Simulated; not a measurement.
# Neighbours in PNO, shell by shell

PNO in the orthorhombic space group I2₁2₁2₁; a = 4.472 Å, b = 4.798 Å and c = 7.037 Å. Cell and atoms were relaxed with PBEsol.

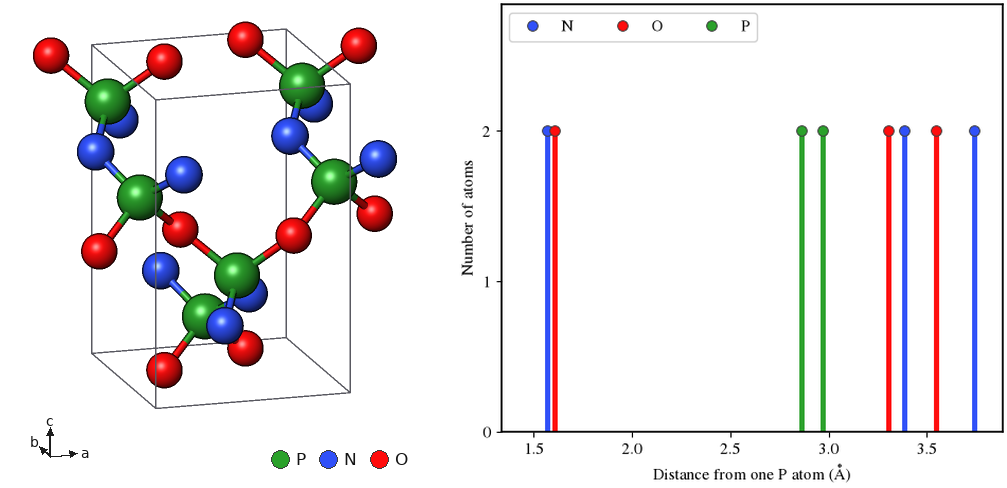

Counting outward from one P, the atoms come in shells: 2 N at 1.57 Å, 2 O at 1.60 Å, 2 P at 2.86 Å and 2 P at 2.97 Å. These are the distances at which a pair distribution function of the crystal peaks. The nearest other P atoms lie 2.86 Å away, 1.82 times as far as the first shell.

| distance (Å) | element | atoms |
| --- | --- | --- |
| 1.570 | N | 2 |
| 1.605 | O | 2 |
| 2.862 | P | 2 |
| 2.972 | P | 2 |
| 3.303 | O | 2 |
| 3.386 | N | 2 |
| 3.546 | O | 2 |
| 3.738 | N | 2 |

Whether PNO takes this structure at room conditions isn't tested here.

The run (cell relaxation, PBEsol, PNO, 6 atoms, k-mesh 8×8×8, cutoff 420 eV) took 64 s on 1 thread of AMD EPYC 9R45 (Zen 5), shared host.
